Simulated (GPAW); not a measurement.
## Ag3SI (Pm-3m): the S K absorption edge

Aim: the near-edge shape at the S K edge of Ag3SI (Pm-3m), and what the core hole does to it.

Calculated with GPAW 26.7.0; X-ray absorption from dipole matrix elements to empty bands, plane-wave PAW LDA.

## 1. The structure

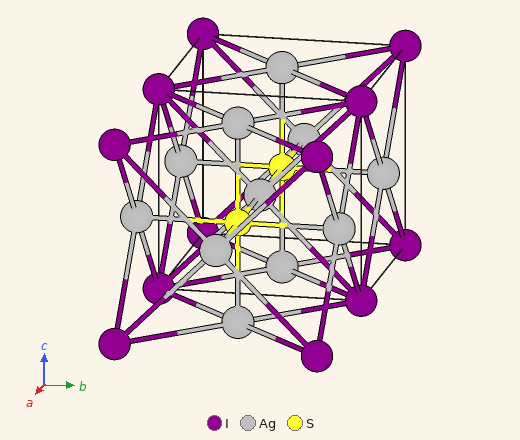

Start, viewed slightly off an axis; iodine purple, silver light grey, sulfur yellow. 2×1×1 cells are drawn. Some periodic images of atoms are drawn too.

Coordinates:

```cif
data_structure
_symmetry_space_group_name_H-M 'P 1'
_symmetry_Int_Tables_number 1
_cell_length_a 4.8900
_cell_length_b 4.8900
_cell_length_c 4.8900
_cell_angle_alpha 90.000
_cell_angle_beta 90.000
_cell_angle_gamma 90.000
_cell_volume 116.93
loop_
_atom_site_label
_atom_site_type_symbol
_atom_site_fract_x
_atom_site_fract_y
_atom_site_fract_z
_atom_site_occupancy
I1 I 0.00000 0.00000 0.00000 1
Ag2 Ag 0.50000 0.00000 0.50000 1
Ag3 Ag 0.00000 0.50000 0.50000 1
Ag4 Ag 0.50000 0.50000 0.00000 1
S5 S 0.50000 0.50000 0.50000 1
```

## 2. The field without a hole

The ground state comes first: it tells whether the system has a gap, which decides how the excited electron is treated.

scf.py reads:

```python
import numpy as np
from ase import Atoms
from ase.parallel import parprint, paropen
from gpaw import GPAW, PW, FermiDirac, Mixer, MixerDif, setup_paths
from gpaw.test import gen
setup_paths.insert(0, '.')
gen('S', name='nch1s', xcname='LDA', corehole=(1, 0, 0), write_xml=True)
from gpaw.mpi import world
world.barrier()

atoms = Atoms('IAg3S',
    cell=[[4.89, 0, 0],
     [0, 4.89, 0],
     [0, 0, 4.89]],
    scaled_positions=[[0, 0, 0],
     [0.5, 0, 0.5],
     [0, 0.5, 0.5],
     [0.5, 0.5, 0],
     [0.5, 0.5, 0.5]],
    pbc=True)
atoms.calc = calc = GPAW(legacy_gpaw=True, mode=PW(430, force_complex_dtype=True), xc='LDA', setups={4: 'nch1s'},
    kpts={'size': (5, 5, 5), 'gamma': True}, occupations=FermiDirac(0.05),
    charge=0, mixer=Mixer(0.1, 5, 50), maxiter=150,
    convergence={'density': 0.0001, 'eigenstates': 1e-6}, txt='scf.txt')
energy = atoms.get_potential_energy() + calc.get_reference_energy()
ef = calc.get_fermi_level()
out = dict(energy=energy, fermi=ef, forces=atoms.get_forces().tolist())
parprint(f'all-electron energy {energy:.4f} eV, Fermi level {ef:.4f} eV')
ev = np.array([[calc.get_eigenvalues(k, s) for k in range(len(calc.get_ibz_k_points()))] for s in range(calc.get_number_of_spins())])
out['homo'], out['lumo'], out['counts'] = ev[ev < ef].max(), ev[ev > ef].min(), sorted(set((ev < ef).sum((0, 2)).tolist()))
out['filled'] = (ev[:, 0] < ef).sum(1).tolist()
import json
with paropen('out.json', 'w') as f:
    json.dump(out, f)
```

Run with:

```bash
$ OMP_NUM_THREADS=1 mpirun -n 4 gpaw python scf.py
```

Numbers of over 12 decimals in the logs are rounded to 6 here.

The log of the run:

```text
Input parameters:
  convergence: {density: 0.0001,
                eigenstates: 1e-06}
  kpts: {gamma: True,
         size: (5, 5, 5)}
  maxiter: 150
  mixer: {backend: pulay,
          beta: 0.1,
          method: separate,
          nmaxold: 5,
          weight: 50}
  mode: {ecut: 430.0,
         force_complex_dtype: True,
         name: pw}
  occupations: {fixmagmom: False,
                name: fermi-dirac,
                width: 0.05}
  setups: {4: nch1s}

Initialize ...

[... PAW data sets ...]

Reference energy: -637601.665933  # eV

Spin-paired calculation

[... convergence settings ...]
Symmetries present (total): 48
  [... symmetry matrices ...]

125 k-points: 5 x 5 x 5 Monkhorst-Pack grid
10 k-points in the irreducible part of the Brillouin zone
       k-points in crystal coordinates                weights
   0:     0.00000000    0.00000000    0.00000000          1/125
   1:     0.20000000    0.00000000    0.00000000          6/125
   2:     0.20000000    0.20000000    0.00000000         12/125
   3:     0.20000000    0.20000000    0.20000000          8/125
   4:     0.40000000    0.00000000    0.00000000          6/125
   5:     0.40000000    0.20000000    0.00000000         24/125
   6:     0.40000000    0.20000000    0.20000000         24/125
   7:     0.40000000    0.40000000    0.00000000         12/125
   8:     0.40000000    0.40000000    0.20000000         24/125
   9:     0.40000000    0.40000000    0.40000000          8/125

Wave functions: Plane wave expansion
  Cutoff energy: 430.000 eV
  Number of coefficients (min, max): 2349, 2393
  Pulay-stress correction: 0.000000 eV/Ang^3 (de/decut=0.000000)
  Using FFTW library
  Wavefunction extrapolation:
    Improved wavefunction reuse through dual PAW basis

Occupation numbers: Fermi-Dirac:
  width: 0.0500  # eV

Eigensolver
   Davidson(niter=2)

Densities:
  Coarse grid: 24*24*24 grid
  Fine grid: 48*48*48 grid
  Total Charge: 0.000000

Density mixing:
  Method: separate
  Backend: pulay
  Linear mixing parameter: 0.1
  old densities: 5
  Width of damping distribution: 1.1
  Damping of long wavelength oscillations: 50

[... Hamiltonian set-up ...]
Number of atoms: 5
Number of atomic orbitals: 44
Number of bands in calculation: 43
Number of valence electrons: 64
Bands to converge: occupied

... initialized

Initializing position-dependent things.

Density initialized from atomic densities
Creating initial wave functions:
  43 bands from LCAO basis set

Positions:
   0 I      0.000000    0.000000    0.000000    ( 0.0000,  0.0000,  0.0000)
   1 Ag     2.445000    0.000000    2.445000    ( 0.0000,  0.0000,  0.0000)
   2 Ag     0.000000    2.445000    2.445000    ( 0.0000,  0.0000,  0.0000)
   3 Ag     2.445000    2.445000    0.000000    ( 0.0000,  0.0000,  0.0000)
   4 S      2.445000    2.445000    2.445000    ( 0.0000,  0.0000,  0.0000)

Unit cell:
           periodic     x           y           z      points  spacing
  1. axis:    yes    4.890000    0.000000    0.000000    24     0.2037
  2. axis:    yes    0.000000    4.890000    0.000000    24     0.2037
  3. axis:    yes    0.000000    0.000000    4.890000    24     0.2037

  Lengths:   4.890000   4.890000   4.890000
  Angles:   90.000000  90.000000  90.000000

Effective grid spacing dv^(1/3) = 0.2038

iter:   1   -18.710387
iter:   2   -18.417996   -1.85  -1.62
iter:   3   -18.064615   -2.03  -1.71
iter:   4   -18.077697   -3.61  -1.93
iter:   5   -18.043146   -3.40  -1.95
iter:   6   -18.041153   -4.57  -2.76
iter:   7   -18.036244c  -3.96  -2.80
iter:   8   -18.036157c  -5.65  -3.15
iter:   9   -18.036138c  -6.09c -3.57
iter:  10   -18.036129c  -6.94c -3.82
iter:  11   -18.036130c  -6.90c -3.96
iter:  12   -18.036129c  -7.45c -4.58c

Converged after 12 iterations.

Dipole moment: (-0.000000, -0.000000, -0.000000) |e|*Ang

Energy contributions relative to reference atoms: (reference = -637601.665933)

Kinetic:        +11.794277
Potential:      -12.971822
External:        +0.000000
XC:             -17.071566
Entropy (-ST):   -0.000035
Local:           +0.213000
SIC:             +0.000000
--------------------------
Free energy:    -18.036146
Extrapolated:   -18.036129

Showing only first 2 kpts
 Kpt  Band  Eigenvalues  Occupancy
  0    30      3.34568    2.00000
  0    31      3.34568    2.00000
  0    32      5.62275    0.00515
  0    33      6.89296    0.00000

  1    30      3.52918    2.00000
  1    31      3.52918    2.00000
  1    32      6.57081    0.00000
  1    33      7.02415    0.00000

Fermi level: 5.32480

Gap: 0.733 eV
Transition (v -> c):
  (s=0, k=7, n=31, [0.40, 0.40, 0.00]) -> (s=0, k=0, n=32, [0.00, 0.00, 0.00])
Direct/indirect transitions are different
Direct gap: 1.227 eV
Transition at: (s=0, k=7, n=31, [0.40, 0.40, 0.00])

Forces in eV/Ang:
  0 I     0.00000    0.00000    0.00000
  1 Ag    0.00000    0.00000    0.00000
  2 Ag    0.00000    0.00000    0.00000
  3 Ag    0.00000    0.00000    0.00000
  4 S     0.00000    0.00000    0.00000
Scalar-relativistic atomic LDA calculation for S (Sulfur, Z=16)
Core hole in 1s state (1s occupation: 2.0)
450 radial gridpoints.
|------------------------------------------------|
|------------------------------------------------|
[... the atom generator's iteration count ...]

Energy contributions:
-------------------------
Kinetic:     +398.923399
XC:           -24.210329
Potential:   -772.509196
-------------------------
Total:       -397.796126

state      eigenvalue         ekin         rmax
-----------------------------------------------
1s^2.0 :   -88.078630   121.519046        0.063
2s^2.0 :    -7.745453    18.438857        0.389
2p^6.0 :    -5.751715    17.606302        0.325
3s^2.0 :    -0.634959     2.788351        1.406
3p^4.0 :    -0.261139     1.948270        1.598
-----------------------------------------------
(units: Bohr and Hartree)

Generating PAW setup
Kinetic energy of the core from tauc = 386.637961
Cutoffs:
rc(s)=1.840
rc(p)=1.850
rc(d)=1.700
rc(vbar)=1.720
rc(comp)=1.430
rc(nct)=1.850

Kinetic energy of the core states: 385.553617
Charge: 0.0
Core electrons: 10.0
Valence electrons: 6.0
Pseudo-core charge: 0.059824
Shape function alpha=4.890
Pseudo-electron charge 6.430847
state    eigenvalue         norm
--------------------------------
3s(2) :    -0.634959     1.191395
*s    :     0.365041
3p(4) :    -0.261139     0.997058
*p    :     0.738861
*d    :     0.000000
--------------------------------

Diagonalizing with gridspacing h=0.050

state   all-electron     PAW
-------------------------------
3s:      -0.634959    -0.635587
3p:      -0.261139    -0.261554
*d:                    0.043150
*f:                    0.074695
-------------------------------
all-electron energy -637619.7021 eV, Fermi level 5.3248 eV
```

Elapsed: 6.6 s, on 4 MPI ranks of Arm Neoverse V2, shared host; peak memory 0.18 GiB; 26 s of CPU time.

The mesh shows a gap of 0.73 eV, so the hole is first treated in a charged cell, without the excited electron.

## 3. Spectrum without a core hole, S atom 5

This cheap baseline ignores the attraction of the hole: it shows the absorber's empty states as they are in the ground state. The data set with a hole of occupation 0 only carries the core orbital.

The absorber has 6 Ag at 2.44 Å (octahedral, site symmetry m-3m).

xas.py reads:

```python
import numpy as np
from ase import Atoms
from ase.parallel import parprint, paropen
from gpaw import GPAW, PW, FermiDirac, Mixer, MixerDif, setup_paths
from gpaw.test import gen
setup_paths.insert(0, '.')
gen('S', name='nch1s', xcname='LDA', corehole=(1, 0, 0), write_xml=True)
from gpaw.mpi import world
world.barrier()

atoms = Atoms('IAg3S',
    cell=[[4.89, 0, 0],
     [0, 4.89, 0],
     [0, 0, 4.89]],
    scaled_positions=[[0, 0, 0],
     [0.5, 0, 0.5],
     [0, 0.5, 0.5],
     [0.5, 0.5, 0],
     [0.5, 0.5, 0.5]],
    pbc=True)
atoms.calc = calc = GPAW(legacy_gpaw=True, mode=PW(430, force_complex_dtype=True), xc='LDA', setups={4: 'nch1s'},
    kpts={'size': (5, 5, 5), 'gamma': True}, occupations=FermiDirac(0.02),
    charge=0, mixer=Mixer(0.1, 5, 50), maxiter=150,
    convergence={'density': 0.0001, 'eigenstates': 1e-6}, txt='scf.txt')
energy = atoms.get_potential_energy() + calc.get_reference_energy()
ef = calc.get_fermi_level()
out = dict(energy=energy, fermi=ef, forces=atoms.get_forces().tolist())
parprint(f'all-electron energy {energy:.4f} eV, Fermi level {ef:.4f} eV')
ev = np.array([[calc.get_eigenvalues(k, s) for k in range(len(calc.get_ibz_k_points()))] for s in range(calc.get_number_of_spins())])
out['homo'], out['lumo'], out['counts'] = ev[ev < ef].max(), ev[ev > ef].min(), sorted(set((ev < ef).sum((0, 2)).tolist()))
out['filled'] = (ev[:, 0] < ef).sum(1).tolist()

from ase.units import Ha
from gpaw.xas import dipole_matrix_elements
nb = int(calc.get_number_of_electrons() / 2) + 73
top, nb = nb, nb + 8 + nb // 12
nscf = calc.fixed_density(kpts={'size': (5, 5, 5), 'gamma': True}, nbands=nb,
    convergence={'bands': top, 'eigenstates': 1e-5}, maxiter=60, txt='nscf.txt')
cell = atoms.cell.array
ops = [cell.T @ U.T @ np.linalg.inv(cell.T) for U in nscf.wfs.kd.symmetry.op_scc]
filled = [32]  # bands filled in the ground state, by spin
E = np.arange(-25, 34, 0.1)
fwhm = np.interp(E, [4, 25], [0.9, 3.5])
Y, X, zero, highest = 0, 0, 1e9, 1e9
for spin in range(nscf.get_number_of_spins()):
    wfs = nscf.wfs
    A = dipole_matrix_elements(wfs.setups[4])
    eps = np.zeros((wfs.kd.nibzkpts, nb))
    d = np.zeros((3, A.shape[1], wfs.kd.nibzkpts, nb), complex)
    for kpt in wfs.kpt_u:
        if kpt.s == spin and 4 in kpt.P_ani:
            eps[kpt.k] = kpt.eps_n * Ha
            d[:, :, kpt.k] = (kpt.weight * wfs.nspins / 2) ** 0.5 * np.inner(A, kpt.P_ani[4])
    world.sum(eps)
    world.sum(d)
    T = np.einsum('amkn,bmkn->abkn', d, d.conj()).real
    T = sum(np.einsum('ai,ijkn,bj->abkn', R, T, R) for R in ops) / len(ops)
    empty = np.ones_like(eps, bool) & (np.arange(nb) >= filled[spin])
    zero, highest = min(zero, eps[empty].min()), min(highest, eps[:, top - 1].min())
    lines = [(eps, T, empty)] if spin == 0 else lines + [(eps, T, empty)]
for eps, T, empty in lines:
    f = np.einsum('aakn->akn', T).reshape(3, -1)
    x = eps.ravel() - zero
    w = np.interp(x, E, fwhm) / 2.35482
    g = np.exp(-0.5 * ((E[:, None] - x) / w) ** 2) / (w * (2 * np.pi) ** 0.5)
    Y = Y + (f * empty.ravel()) @ g.T
    X = X + (f * ~empty.ravel()) @ g.T
out.update(E=E.round(2).tolist(), xas=Y.tolist(), xes=X.tolist(), zero=zero, valid=highest - zero, nk=len(eps), nb=nb)
for i in range(0, len(E), 10):
    parprint(f'{E[i]:7.2f}', *(f'{v:10.3e}' for v in Y[:, i]))
import json
with paropen('out.json', 'w') as f:
    json.dump(out, f)
```

Run with:

```bash
$ OMP_NUM_THREADS=1 mpirun -n 4 gpaw python xas.py
```

The log of the run:

```text
Input parameters:
  convergence: {density: 0.0001,
                eigenstates: 1e-06}
  kpts: {gamma: True,
         size: (5, 5, 5)}
  maxiter: 150
  mixer: {backend: pulay,
          beta: 0.1,
          method: separate,
          nmaxold: 5,
          weight: 50}
  mode: {ecut: 430.0,
         force_complex_dtype: True,
         name: pw}
  occupations: {fixmagmom: False,
                name: fermi-dirac,
[...]
*p    :     0.738861
*d    :     0.000000
--------------------------------

Diagonalizing with gridspacing h=0.050

state   all-electron     PAW
-------------------------------
3s:      -0.634959    -0.635587
3p:      -0.261139    -0.261554
*d:                    0.043150
*f:                    0.074695
-------------------------------
all-electron energy -637619.7021 eV, Fermi level 5.2813 eV
[...]
32.00  2.901e-06  2.901e-06  2.901e-06
  33.00  3.092e-06  3.092e-06  3.092e-06
[key lines of the parts left out:]
Converged after 12 iterations.
Dipole moment: (-0.000000, -0.000000, -0.000000) |e|*Ang
Free energy:    -18.036142
Fermi level: 5.28129
```

Run time: 18 s. Hardware: 4 MPI ranks; peak memory 0.22 GiB; 73 s of CPU time.

The S K spectrum, S atom 5, no core hole (energy from the lowest empty level; intensity scaled to a mean of 1 over the first 20 eV):

| E (eV) | intensity |
| --- | --- |
| -2.0 | 0.00 |
| -0.5 | 0.00 |
| 1.0 | 0.28 |
| 2.5 | 1.15 |
| 4.0 | 2.41 |
| 5.5 | 1.12 |
| 7.0 | 0.96 |
| 8.5 | 0.92 |
| 10.0 | 0.88 |
| 11.5 | 1.05 |
| 13.0 | 1.28 |
| 14.5 | 0.92 |
| 16.0 | 0.67 |
| 17.5 | 0.60 |
| 19.0 | 0.69 |
| 20.5 | 0.77 |
| 22.0 | 0.82 |
| 23.5 | 0.84 |
| 25.0 | 0.81 |
| 26.5 | 0.72 |
| 28.0 | 0.69 |
| 29.5 | 0.77 |
| 31.0 | 0.84 |

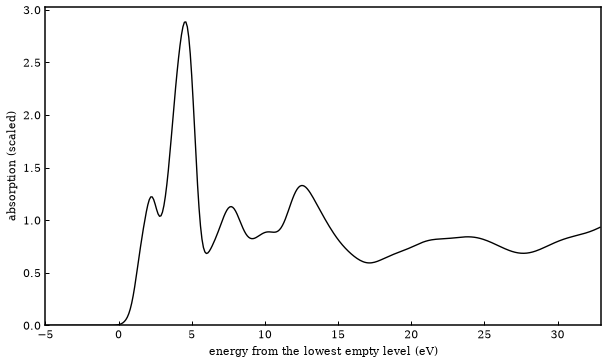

The S K edge, S atom 5, no core hole: main maxima at 2.3, 4.6 and 12.5 eV.

Main maxima below 24 eV (height): 2.3 eV (1.22), 4.6 eV (2.89), 7.7 eV (1.13), 12.5 eV (1.33) and 23.9 eV (0.84). A K edge sees empty p states on the absorber.

The same matrix elements for filled bands give the S K emission of S atom 5 (ground-state approximation; energy from the lowest empty level, largest value 1):

| E (eV) | emission |
| --- | --- |
| -24.0 | 0.00 |
| -22.5 | 0.00 |
| -21.0 | 0.00 |
| -19.5 | 0.00 |
| -18.0 | 0.00 |
| -16.5 | 0.00 |
| -15.0 | 0.00 |
| -13.5 | 0.00 |
| -12.0 | 0.00 |
| -10.5 | 0.00 |
| -9.0 | 0.00 |
| -7.5 | 0.31 |
| -6.0 | 0.98 |
| -4.5 | 0.18 |
| -3.0 | 0.42 |
| -1.5 | 0.67 |
| 0.0 | 0.02 |
| 1.5 | 0.00 |
| 3.0 | 0.00 |

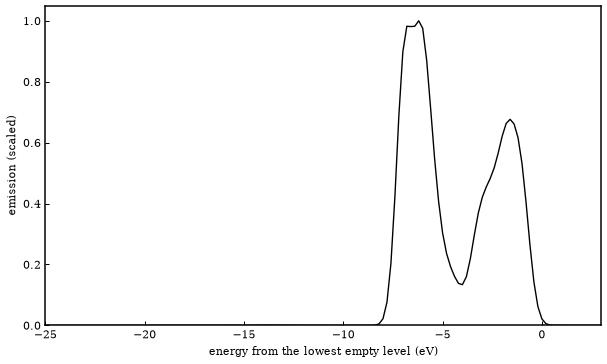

X-ray emission from the filled bands.

Emission maxima: -6.2 eV (1.00) and -1.6 eV (0.68).

## 4. Reference energy of the supercell

The photon energy needs a difference of total energies, so the cell and mesh of the coming hole run are first run without a hole.

scf.py, as its differences from that of step 2:

```diff
@@ -10,14 +10,19 @@
 
-atoms = Atoms('IAg3S',
-    cell=[[4.89, 0, 0],
-     [0, 4.89, 0],
-     [0, 0, 4.89]],
+atoms = Atoms('I2Ag6S2',
+    cell=[[4.89, 0, 4.89],
+     [0, 4.89, 4.89],
+     [-4.89, 0, 4.89]],
     scaled_positions=[[0, 0, 0],
      [0.5, 0, 0.5],
+     [0.5, 0, 0],
+     [0, 0, 0.5],
+     [0, 0.5, 0],
+     [0.5, 0.5, 0.5],
      [0, 0.5, 0.5],
      [0.5, 0.5, 0],
-     [0.5, 0.5, 0.5]],
+     [0.25, 0.5, 0.75],
+     [0.75, 0.5, 0.25]],
     pbc=True)
-atoms.calc = calc = GPAW(legacy_gpaw=True, mode=PW(430, force_complex_dtype=True), xc='LDA', setups={4: 'nch1s'},
-    kpts={'size': (5, 5, 5), 'gamma': True}, occupations=FermiDirac(0.05),
+atoms.calc = calc = GPAW(legacy_gpaw=True, mode=PW(430, force_complex_dtype=True), xc='LDA', setups={8: 'nch1s'},
+    kpts={'size': (4, 4, 4), 'gamma': True}, occupations=FermiDirac(0.02),
     charge=0, mixer=Mixer(0.1, 5, 50), maxiter=150,
```

Run with:

```bash
$ OMP_NUM_THREADS=1 mpirun -n 4 gpaw python scf.py
```

The log of the run:

```text
Input parameters:
  convergence: {density: 0.0001,
                eigenstates: 1e-06}
  kpts: {gamma: True,
         size: (4, 4, 4)}
  maxiter: 150
  mixer: {backend: pulay,
          beta: 0.1,
          method: separate,
          nmaxold: 5,
          weight: 50}
  mode: {ecut: 430.0,
         force_complex_dtype: True,
         name: pw}
  occupations: {fixmagmom: False,
                name: fermi-dirac,
[...]
3s(2) :    -0.634959     1.191395
*s    :     0.365041
3p(4) :    -0.261139     0.997058
*p    :     0.738861
*d    :     0.000000
--------------------------------

Diagonalizing with gridspacing h=0.050

state   all-electron     PAW
-------------------------------
3s:      -0.634959    -0.635587
3p:      -0.261139    -0.261554
*d:                    0.043150
*f:                    0.074695
-------------------------------
all-electron energy -1275239.3986 eV, Fermi level 5.3388 eV
[key lines of the parts left out:]
Converged after 12 iterations.
Dipole moment: (-0.000000, -0.000000, -0.000000) |e|*Ang
Free energy:    -36.066762
Fermi level: 5.33882
```

Wall time 22 s (4 MPI ranks); peak memory 0.29 GiB; 88 s of CPU time.

Reference energy: -1275239.399 eV with the cores included.

(Continued in part 2 of 3.)

[Banner, clock and machine lines of the logs are left out without a mark of their own.]

[Logs are printed without paths, hosts, clocks, repeated set-up lines and the standing remarks that a program may print on its own settings, such as how far it seeks lower states.]

[Hosts, paths, dates, database ids (printed as entryN), source tags and the programs' standing remarks are cut or masked in the printed files.]

[Lists of maxima count a maximum above −3 eV only where it reaches 4 % of the highest in the window and stands out from its surroundings by 2 % of it (1.5 % where it reaches 55 %); shoulders and weaker maxima are passed over, and of the rest the first, up to two pre-edge ones and the few strongest are named.]
